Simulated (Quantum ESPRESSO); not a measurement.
# X-ray absorption near the L₃ edge of Pd: what the core hole does

Palladium (Pd) (space group Fm3̄m, No. 225), with a = 3.893 Å. Nearest to the absorbing atom are 12 Pd at 2.75 Å. Quantum ESPRESSO's XSpectra gave the spectrum, with PBE and dipole transitions into the empty bands. The lines are broadened by a Lorentzian of 1.12 eV half width that widens to 1.75 eV at 25 eV.

Both curves are for the same site and scaled to the same mean over the first 20 eV, so a change of the whole doesn't show. Each counts energy from its own Fermi level.

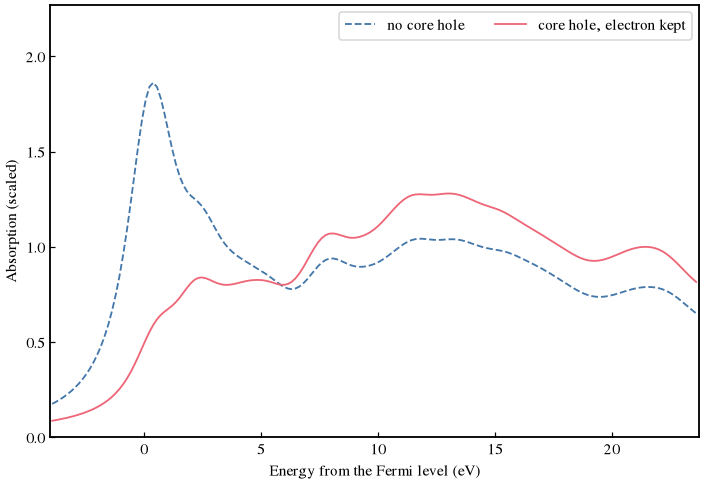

With the hole, the first 6 eV of the scaled curve hold 36 % less weight than without it. Point by point the curves differ by up to 69 % of the greatest height. In a metal the hole can pull levels below the Fermi level, where they fill and no longer absorb. Only the L₃ part is shown: the L₂ edge isn't added. The holes repeat every 5.5 Å, close enough that they may still act on each other.

Values given without a source come from calculations.

Measured cost of the runs behind these results (PBE, Pd, cutoff 40 Ry), all on 4 MPI ranks of Arm Neoverse V1, shared host:

| program | run | atoms | k-mesh | core hole | wall time |
| --- | --- | --- | --- | --- | --- |
| Quantum ESPRESSO's pw.x | SCF | 1 | 12×12×12 | – | 2.9 s |
| Quantum ESPRESSO's xspectra.x | absorption spectrum | 1 | 10×10×10 | – | 38 s |
| Quantum ESPRESSO's pw.x | SCF | 8 | 6×6×6 | XCH | 34 s |
| Quantum ESPRESSO's xspectra.x | absorption spectrum | 8 | 5×5×5 | XCH | 2.1 min |

Each time is that of one step. Some steps read the files of earlier runs, which need not all be listed here.

[This study's Quantum ESPRESSO runs used version 7.5.]
